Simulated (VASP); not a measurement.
# Electronic density of states of Mo₂N

Mo₂N in the tetragonal space group I4₁/amd, with a = 4.200 Å and c = 8.000 Å. An LDA calculation by VASP (9 × 9 × 9 k-points). Zero is the Fermi level.

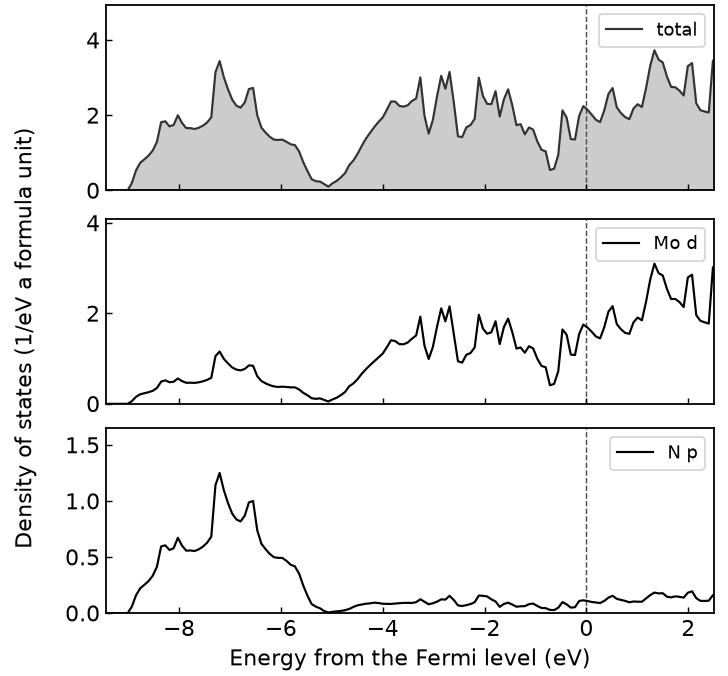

The density of states at the Fermi level is 2.2 per eV and formula unit; within 0.3 eV of it the states are mostly Mo d (about 80 %). The filled states reach without a break from zero down to about −8.9 eV and hold 15 electrons a formula unit; taken together they are mainly Mo d (about 50 %). The run's other 18 electrons a formula unit lie deeper. Shares are parts of the total, and like the curves by orbital they count only what lies inside spheres round the atoms. Spin–orbit coupling isn't included.

Cost of the run (VASP, SCF and DOS, LDA, Mo2N, 6 atoms, k-mesh 9×9×9, cutoff 520 eV): 80 s of wall time on 4 MPI ranks of Intel Xeon Platinum 8175M at 2.50GHz (Skylake/Cascade Lake), shared host.
